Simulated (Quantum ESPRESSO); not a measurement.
# BaF2 (Frankdicksonite): zone-centre phonons, part 2 of 4

Which modes does BaF2 (Frankdicksonite) have at the zone centre?

Quantum ESPRESSO 7.5; DFT LDA, scalar-relativistic, plane waves, PseudoDojo norm-conserving pseudopotentials.

So far. Step 2 (A probe with smearing): A gap of 6.5 eV opens on this mesh, so the crystal is taken as an insulator; the start stands at -4.1 GPa. Step 4 (Ground state): The cell stands at -0.008 GPa, close enough for phonons.

### Step 5. Zone-centre response

At q = 0 one unit cell holds all displacements; symmetry groups them into irreducible representations that are solved one by one. The response to a field gives ε∞ and the Born charges, which polar modes need.

File ph.in:

```
phonons
 &inputph
    prefix='x',
    outdir='./tmp',
    fildyn='g.dyn',
    tr2_ph=1.0d-18,
    epsil=.true.,
 /
0.000000000000 0.000000000000 0.000000000000
```

The run is started by

```console
OMP_NUM_THREADS=1 mpirun -n 4 ph.x -nk 4 -in ph.in > ph.out
```

The log of the run:

```text
[banners, grids, parts of the stress and lines that vanish by symmetry left out]
[banner, memory and clock lines left out]
Program PHONON v.7.5

     ./tmp/x.save/

     IMPORTANT: XC functional enforced from input :
     Exchange-correlation= PW
                           (   1   4   0   0   0   0   0)
     Any further DFT definition will be discarded
     Please, verify this is what you really want

     G-vector sticks info

     Reading collected, re-writing distributed wavefunctions in ./tmp/

     Number and degeneracy of irreps per q-point
       N         xq(1)         xq(2)         xq(3)   N irreps
       1   0.000000000   0.000000000   0.000000000       3
        3   3   3

     Calculation of q =    0.0000000   0.0000000   0.0000000

     phonons

     bravais-lattice index     =            2
     lattice parameter (alat)  =      11.4517  a.u.
     unit-cell volume          =     375.4501 (a.u.)^3
     number of atoms/cell      =            3
     number of atomic types    =            2
     kinetic-energy cut-off    =      92.0000  Ry
     charge density cut-off    =     368.0000  Ry
     convergence threshold     =      1.0E-18
     beta                      =       0.7000
     number of iterations used =            4
     Exchange-correlation= PW
                           (   1   4   0   0   0   0   0)

     celldm(1)=   11.45172  celldm(2)=    0.00000  celldm(3)=    0.00000
     celldm(4)=    0.00000  celldm(5)=    0.00000  celldm(6)=    0.00000

     crystal axes: (cart. coord. in units of alat)
               a(1) = ( -0.5000  0.0000  0.5000 )
               a(2) = (  0.0000  0.5000  0.5000 )
               a(3) = ( -0.5000  0.5000  0.0000 )

     reciprocal axes: (cart. coord. in units 2 pi/alat)
               b(1) = ( -1.0000 -1.0000  1.0000 )
               b(2) = (  1.0000  1.0000  1.0000 )
               b(3) = ( -1.0000  1.0000 -1.0000 )

     Atoms inside the unit cell:

     Cartesian axes

     site n.  atom      mass           positions (alat units)
        1  Ba    137.3270   tau(    1) = (    0.00000    0.00000    0.00000  )
        2  F      18.9984   tau(    2) = (   -0.75000    0.75000    0.75000  )
        3  F      18.9984   tau(    3) = (   -0.25000    0.25000    0.25000  )

     Computing dynamical matrix for
                    q = (   0.0000000   0.0000000   0.0000000 )

     49 Sym.Ops. (with q -> -q+G )

     G cutoff = 1222.4457  (  44735 G-vectors)     FFT grid: ( 50, 50, 50)
     number of k points=    29
                       cart. coord. in units 2pi/alat
        k(    1) = (   0.0000000   0.0000000   0.0000000), wk =   0.0039062
        k(    2) = (  -0.1250000   0.1250000  -0.1250000), wk =   0.0312500
        k(    3) = (  -0.2500000   0.2500000  -0.2500000), wk =   0.0312500
        [... further k-points left out ...]

     PseudoPot. # 1 for Ba read from file:
     ./pseudo/Ba.upf
     Pseudo is Norm-conserving + core correction, Zval = 10.0
     Using radial grid of 1912 points,  6 beta functions with:
                l(1) =   0
                l(2) =   0
                l(3) =   1
                l(4) =   1
                l(5) =   2
                l(6) =   2

     PseudoPot. # 2 for F  read from file:
     ./pseudo/F.upf
     Pseudo is Norm-conserving + core correction, Zval =  7.0
     Using radial grid of  824 points,  5 beta functions with:
                l(1) =   0
                l(2) =   0
                l(3) =   1
                l(4) =   1
                l(5) =   2

     Mode symmetry, O_h (m-3m)  point group:

     Electric field:
     Dielectric constant
     Born effective charges as d Force / d E

     Atomic displacements:
     There are    3 irreducible representations

     Representation     1      3 modes -  To be done

     Representation     2      3 modes -  To be done

     Representation     3      3 modes -  To be done

     Alpha used in Ewald sum =   2.8000

     Electric Fields Calculation

      iter #   1   av.it.:   6.4
      thresh= 1.000E-02 alpha_mix =  0.700 |ddv_scf|^2 =  2.499E-08

      iter #   2   av.it.:  13.1
      thresh= 1.581E-05 alpha_mix =  0.700 |ddv_scf|^2 =  2.408E-09

      iter #   3   av.it.:  12.9
      thresh= 4.907E-06 alpha_mix =  0.700 |ddv_scf|^2 =  1.218E-11

      iter #   4   av.it.:  13.2
      thresh= 3.490E-07 alpha_mix =  0.700 |ddv_scf|^2 =  3.850E-13

      iter #   5   av.it.:  12.5
      thresh= 6.205E-08 alpha_mix =  0.700 |ddv_scf|^2 =  7.056E-15

      iter #   6   av.it.:  13.2
      thresh= 8.400E-09 alpha_mix =  0.700 |ddv_scf|^2 =  1.782E-17

      iter #   7   av.it.:  13.3
      thresh= 4.221E-10 alpha_mix =  0.700 |ddv_scf|^2 =  8.533E-19

     End of electric fields calculation

          Dielectric constant in cartesian axis

          (       2.449200150      -0.000000000       0.000000000 )
          (       0.000000000       2.449200150      -0.000000000 )
          (       0.000000000      -0.000000000       2.449200150 )

          Effective charges (d Force / dE) in cartesian axis without acoustic sum rule applied (asr)

           atom    1  Ba    Mean Z*:        2.61733
      Ex  (        2.61733        0.00000       -0.00000 )
      Ey  (        0.00000        2.61733       -0.00000 )
      Ez  (       -0.00000       -0.00000        2.61733 )
           atom    2  F     Mean Z*:       -1.30882
      Ex  (       -1.30882        0.00000        0.00000 )
      Ey  (        0.00000       -1.30882        0.00000 )
      Ez  (        0.00000        0.00000       -1.30882 )
           atom    3  F     Mean Z*:       -1.30882
      Ex  (       -1.30882        0.00000       -0.00000 )
      Ey  (       -0.00000       -1.30882       -0.00000 )
      Ez  (       -0.00000       -0.00000       -1.30882 )

          Effective charges Sum: Mean:       -0.00030
             -0.00030        0.00000       -0.00000
              0.00000       -0.00030       -0.00000
             -0.00000       -0.00000       -0.00030

          Effective charges (d Force / dE) in cartesian axis with asr applied:
           atom    1  Ba    Mean Z*:        2.61744
      E*x (        2.61744        0.00000        0.00000 )
      E*y (        0.00000        2.61744       -0.00000 )
      E*z (       -0.00000       -0.00000        2.61744 )
           atom    2  F     Mean Z*:       -1.30872
      E*x (       -1.30872       -0.00000        0.00000 )
      E*y (        0.00000       -1.30872        0.00000 )
      E*z (        0.00000        0.00000       -1.30872 )
           atom    3  F     Mean Z*:       -1.30872
      E*x (       -1.30872       -0.00000       -0.00000 )
      E*y (       -0.00000       -1.30872       -0.00000 )
      E*z (       -0.00000       -0.00000       -1.30872 )

     Representation #   1 modes #   1   2   3

     Self-consistent Calculation

      iter #   1   av.it.:   7.7
      thresh= 1.000E-02 alpha_mix =  0.700 |ddv_scf|^2 =  5.254E-07

      iter #   2   av.it.:  13.5
      thresh= 7.248E-05 alpha_mix =  0.700 |ddv_scf|^2 =  7.329E-09

      iter #   3   av.it.:  13.4
      thresh= 8.561E-06 alpha_mix =  0.700 |ddv_scf|^2 =  1.939E-11

      iter #   4   av.it.:  13.2
      thresh= 4.404E-07 alpha_mix =  0.700 |ddv_scf|^2 =  4.265E-13

      iter #   5   av.it.:  13.5
      thresh= 6.531E-08 alpha_mix =  0.700 |ddv_scf|^2 =  3.653E-15

      iter #   6   av.it.:  13.7
      thresh= 6.044E-09 alpha_mix =  0.700 |ddv_scf|^2 =  9.974E-18

      iter #   7   av.it.:  13.0
      thresh= 3.158E-10 alpha_mix =  0.700 |ddv_scf|^2 =  6.207E-19

     End of self-consistent calculation

     Convergence has been achieved

     Representation #   2 modes #   4   5   6

     Self-consistent Calculation

[...]
End of self-consistent calculation

     Convergence has been achieved

     Representation #   3 modes #   7   8   9

     Self-consistent Calculation

      iter #   1   av.it.:   6.6
      thresh= 1.000E-02 alpha_mix =  0.700 |ddv_scf|^2 =  1.323E-07

      iter #   2   av.it.:  13.1
      thresh= 3.637E-05 alpha_mix =  0.700 |ddv_scf|^2 =  1.116E-08

      iter #   3   av.it.:  13.0
      thresh= 1.057E-05 alpha_mix =  0.700 |ddv_scf|^2 =  1.147E-10

      iter #   4   av.it.:  12.9
      thresh= 1.071E-06 alpha_mix =  0.700 |ddv_scf|^2 =  1.915E-13

      iter #   5   av.it.:  13.2
      thresh= 4.376E-08 alpha_mix =  0.700 |ddv_scf|^2 =  6.750E-16

      iter #   6   av.it.:  13.6
      thresh= 2.598E-09 alpha_mix =  0.700 |ddv_scf|^2 =  9.385E-18

      iter #   7   av.it.:  13.8
      thresh= 3.064E-10 alpha_mix =  0.700 |ddv_scf|^2 =  2.078E-19

     End of self-consistent calculation

     Convergence has been achieved

     Number of q in the star =    1
     List of q in the star:
          1   0.000000000   0.000000000   0.000000000

          Dielectric constant in cartesian axis

          (       2.449200150      -0.000000000       0.000000000 )
          (       0.000000000       2.449200150      -0.000000000 )
          (       0.000000000      -0.000000000       2.449200150 )

          Effective charges (d Force / dE) in cartesian axis without acoustic sum rule applied (asr)

           atom    1  Ba    Mean Z*:        2.61733
      Ex  (        2.61733        0.00000       -0.00000 )
      Ey  (        0.00000        2.61733       -0.00000 )
      Ez  (       -0.00000       -0.00000        2.61733 )
           atom    2  F     Mean Z*:       -1.30882
      Ex  (       -1.30882        0.00000        0.00000 )
      Ey  (        0.00000       -1.30882        0.00000 )
      Ez  (        0.00000        0.00000       -1.30882 )
           atom    3  F     Mean Z*:       -1.30882
      Ex  (       -1.30882        0.00000       -0.00000 )
      Ey  (       -0.00000       -1.30882       -0.00000 )
      Ez  (       -0.00000       -0.00000       -1.30882 )

          Effective charges Sum: Mean:       -0.00030
             -0.00030        0.00000       -0.00000
              0.00000       -0.00030       -0.00000
             -0.00000       -0.00000       -0.00030

          Effective charges (d Force / dE) in cartesian axis with asr applied:
           atom    1  Ba    Mean Z*:        2.61744
      E*x (        2.61744        0.00000        0.00000 )
      E*y (        0.00000        2.61744       -0.00000 )
      E*z (       -0.00000       -0.00000        2.61744 )
           atom    2  F     Mean Z*:       -1.30872
      E*x (       -1.30872       -0.00000        0.00000 )
      E*y (        0.00000       -1.30872        0.00000 )
      E*z (        0.00000        0.00000       -1.30872 )
           atom    3  F     Mean Z*:       -1.30872
      E*x (       -1.30872       -0.00000       -0.00000 )
      E*y (       -0.00000       -1.30872       -0.00000 )
      E*z (       -0.00000       -0.00000       -1.30872 )

     Diagonalizing the dynamical matrix

     q = (    0.000000000   0.000000000   0.000000000 )

 **************************************************************************
     freq (    1) =      -0.043186 [THz] =      -1.440519 [cm-1]
     freq (    2) =      -0.043186 [THz] =      -1.440519 [cm-1]
     freq (    3) =      -0.043186 [THz] =      -1.440519 [cm-1]
     freq (    4) =       6.060514 [THz] =     202.156992 [cm-1]
     freq (    5) =       6.060514 [THz] =     202.156992 [cm-1]
     freq (    6) =       6.060514 [THz] =     202.156992 [cm-1]
     freq (    7) =       7.755982 [THz] =     258.711726 [cm-1]
     freq (    8) =       7.755982 [THz] =     258.711726 [cm-1]
     freq (    9) =       7.755982 [THz] =     258.711726 [cm-1]
 **************************************************************************

     Mode symmetry, O_h (m-3m)  point group:

     freq (   1-   3) =         -1.4  [cm-1]   --> T_1u G_15  G_4- I
     freq (   4-   6) =        202.2  [cm-1]   --> T_1u G_15  G_4- I
     freq (   7-   9) =        258.7  [cm-1]   --> T_2g G_25' G_5+ R
```

Elapsed: 6.5 min, on 4 MPI ranks of Arm Neoverse V1, shared host.

This step gave:

```yaml
miss_of_the_charge_sum_rule: 3.10e-4 e
largest_acoustic_frequency_at_the_zone_centre_before_the_sum_rule: -1.44 cm⁻¹
highest_optical_zone_centre_mode_no_lo_to_term: 258.7 cm⁻¹
lowest_optical_zone_centre_mode: 202.2 cm⁻¹
mean_high_frequency_dielectric_constant: 2.449
largest_born_charge_in_size_third_of_the_trace: 2.617 e
```

Born charge (rows field, columns displacement), before the sum rule (e), principal values of the symmetric part by kind of site:

```
atom  atoms with these values    low  middle   high   mean
 Ba1                        1   2.62    2.62   2.62   2.62
  F2                        2  -1.31   -1.31  -1.31  -1.31
```

In full for Ba1:

```
2.62 0.00 0.00
0.00 2.62 0.00
0.00 0.00 2.62
```

High-frequency dielectric tensor:

```
2.45 0.00 0.00
0.00 2.45 0.00
0.00 0.00 2.45
```

The acoustic modes at Γ come out as far as 1.4 cm⁻¹ from zero, where they should vanish, a small numerical error; the Born charges miss their sum rule by 3.1e-4 e, which is good.

### Step 6. Zone-centre analysis

A rigid shift of the crystal must cost nothing, but grids and finite bases break this; the acoustic sum rule is imposed before the matrix is diagonalised again. With Born charges the intensities follow, and the static dielectric tensor.

File dynmat.in:

```
 &input
    fildyn='g.dyn',
    asr='simple',
    fileig='dynmat.eig',
    lperm=.true.,
 /
```

The run is started by

```console
dynmat.x -in dynmat.in > dynmat.out
```

The log of the run:

```text
[banner, memory and clock lines left out]
Program DYNMAT v.7.5

     Reading Dynamical Matrix from file g.dyn
     ...Force constants read
     ...epsilon and Z* read
     A direction for q was not specified:TO-LO splitting will be absent

     Polarizability (A^3 units)
     multiply by 0.674278 for Clausius-Mossotti correction
         6.416145    0.000000    0.000000
        -0.000000    6.416145   -0.000000
         0.000000   -0.000000    6.416145

     IR activities are in (D/A)^2/amu units

# mode   [cm-1]    [THz]      IR
    1     -0.00   -0.0000    0.0000
    2     -0.00   -0.0000    0.0000
    3     -0.00   -0.0000    0.0000
    4    202.18    6.0611    5.3108
    5    202.18    6.0611    5.3108
    6    202.18    6.0611    5.3108
    7    258.73    7.7566    0.0000
    8    258.73    7.7566    0.0000
    9    258.73    7.7566    0.0000

Electronic dielectric permittivity tensor (relative, adimensional)
         2.449200    0.000000    0.000000
        -0.000000    2.449200   -0.000000
         0.000000   -0.000000    2.449200

 ... with zone-center polar mode contributions
         7.429947    0.000000   -0.000000
         0.000000    7.429947   -0.000000
        -0.000000   -0.000000    7.429947

[end of the log left out, with the tail of the file of modes that dynmat.x writes under the same name]
```

It took 0.46 s on 1 thread.

This step gave:

- mean static dielectric constant: 7.430

Unit eigenvectors of the mass-weighted matrix after the sum rule; no LO-TO term. Modes at Γ, with each element's share of the kinetic energy:

```
mode  frequency (cm⁻¹)  symmetry  Ba %  F %
   1               0.0  acoustic    78   22
   2               0.0  acoustic    78   22
   3               0.0  acoustic    78   22
   4             202.2       T1u    22   78
   5             202.2       T1u    22   78
   6             202.2       T1u    22   78
   7             258.7       T2g     0  100
   8             258.7       T2g     0  100
   9             258.7       T2g     0  100
```

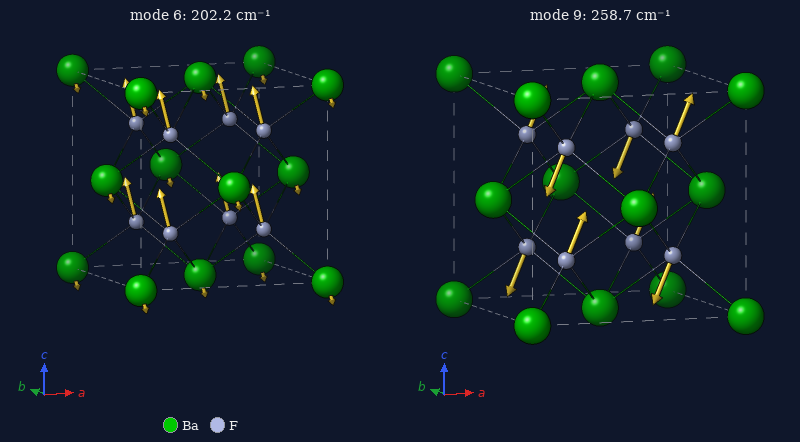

Displacement patterns of modes 6 and 9 at Γ; arrows are exaggerated. Some periodic images of atoms are drawn too.

Degenerate modes summed, no LO-TO term. Infrared lines, with heights relative to the strongest:

| position (cm⁻¹) | lines merged | label | IR intensity, relative |
| --- | --- | --- | --- |
| 202 | 3 | T1u | 100 |
| 259 | 3 | T2g | 0.0 |

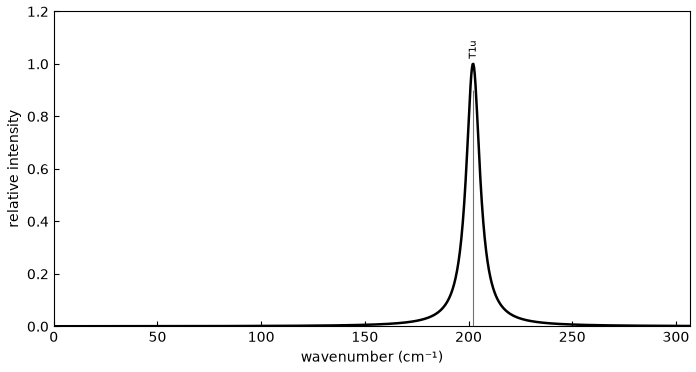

The infrared spectrum, broadened with Lorentzians of width 8 cm⁻¹; bars mark the lines.

Static dielectric tensor (ions relaxed, fixed cell):

```
7.43 0.00 0.00
0.00 7.43 0.00
0.00 0.00 7.43
```

The rule moves no optical mode by more than 0.1 cm⁻¹.

### Step 7. Modes along a direction of q (1 0 0)

A longitudinal polar mode sets up a macroscopic field that stiffens it; the term hangs on the direction from which q goes to zero.

File dynmat.in:

```
 &input
    fildyn='g.dyn',
    asr='simple',
    fileig='dynmat.eig',
    q(1)=1.0,
    q(2)=0.0,
    q(3)=0.0,
 /
```

The run is started by

```console
dynmat.x -in dynmat.in > dynmat.out
```

The log of the run:

```text
[banner, memory and clock lines left out]
Program DYNMAT v.7.5

     Reading Dynamical Matrix from file g.dyn
     ...Force constants read
     ...epsilon and Z* read

     Polarizability (A^3 units)
     multiply by 0.674278 for Clausius-Mossotti correction
         6.416145    0.000000    0.000000
        -0.000000    6.416145   -0.000000
         0.000000   -0.000000    6.416145

     IR activities are in (D/A)^2/amu units

# mode   [cm-1]    [THz]      IR
    1      0.00    0.0000    0.0000
    2      0.00    0.0000    0.0000
    3      0.00    0.0000    0.0000
    4    202.18    6.0611    5.3108
    5    202.18    6.0611    5.3108
    6    258.73    7.7566    0.0000
    7    258.73    7.7566    0.0000
    8    258.73    7.7566    0.0000
    9    352.14   10.5568    5.3108

[end of the log left out, with the tail of the file of modes that dynmat.x writes under the same name]
```

The job ended after 0.46 s (1 thread).

Read from the output:

- highest mode moved by the LO-TO term: 352.1 cm⁻¹

Zone-centre frequencies as printed; negative means imaginary. Modes:

| mode | frequency (cm⁻¹) |
| --- | --- |
| 1 | 0 |
| 2 | 0 |
| 3 | 0 |
| 4 | 202.2 |
| 5 | 202.2 |
| 6 | 258.7 |
| 7 | 258.7 |
| 8 | 258.7 |
| 9 | 352.1 |

The field moves one mode, from 202 to 352 cm⁻¹; the others stay.

### Step 8. Self-consistent run for the response, volume × 0.94

Bonds stiffen under compression, so frequencies follow the volume; the atoms are not relaxed anew.

File scf.in:

```
 &control
    calculation='scf',
    prefix='x',
    outdir='./tmp',
    pseudo_dir='./pseudo',
    tprnfor=.true.,
    tstress=.true.,
 /
 &system
    ibrav=2,
    celldm(1)=11.21794671,
    nat=3,
    ntyp=2,
    ecutwfc=92.0,
    occupations='fixed',
    nbnd=14,
 /
 &electrons
    conv_thr=1.0d-12,
    mixing_beta=0.7,
    electron_maxstep=100,
 /
ATOMIC_SPECIES
 Ba    137.3270  Ba.upf
 F      18.9984  F.upf
ATOMIC_POSITIONS crystal
 Ba     0.000000000   0.000000000   0.000000000
 F      0.750000000   0.750000000   0.750000000
 F      0.250000000   0.250000000   0.250000000
K_POINTS automatic
 8 8 8 0 0 0
```

The run is started by

```console
OMP_NUM_THREADS=1 mpirun -n 4 pw.x -nk 4 -in scf.in > scf.out
```

The log of the run:

```text
[banners, grids, parts of the stress and lines that vanish by symmetry left out]
[banner, memory and clock lines left out]
Program PWSCF v.7.5

[...]
kinetic-energy cutoff     =      92.0000  Ry
     charge density cutoff     =     368.0000  Ry
     scf convergence threshold =      1.0E-12
[...]
Exchange-correlation= SLA  PW   NOGX NOGC
                           (   1   4   0   0   0   0   0)
[...]
48 Sym. Ops., with inversion, found
[...]
number of k points=    29
[...]
End of self-consistent calculation
[...]
highest occupied, lowest unoccupied level (ev):     4.1497   11.1071
!    total energy              =    -155.16477322 Ry
[...]
convergence has been achieved in  13 iterations
[...]
atom    1 type  1   force =     0.00000000    0.00000000    0.00000000
     atom    2 type  2   force =     0.00000000    0.00000000    0.00000000
     atom    3 type  2   force =     0.00000000    0.00000000    0.00000000
     Total force =     0.000000     Total SCF correction =     0.000000
[...]
total   stress  (Ry/bohr**3)                   (kbar)     P=       51.07
[...]
XML data file, charge density, pseudopotentials, collected wavefunctions
```

Elapsed: 16 s, on 4 MPI ranks.

Read from the output:

```
volume per atom   : 17.43 Å³
pressure          : 5.107 GPa
gap on the k-mesh : 6.957 eV
```

(Part 2 of 4 ends here.)

[Host names and launcher messages were left out of these logs when they were recorded.]

[Logs are printed without paths, hosts, clocks, repeated set-up lines and the standing remarks that a program may print on its own settings, such as how far it seeks lower states.]

[Hosts, paths, dates, database ids (printed as entryN), source tags and the programs' standing remarks are cut or masked in the printed files.]
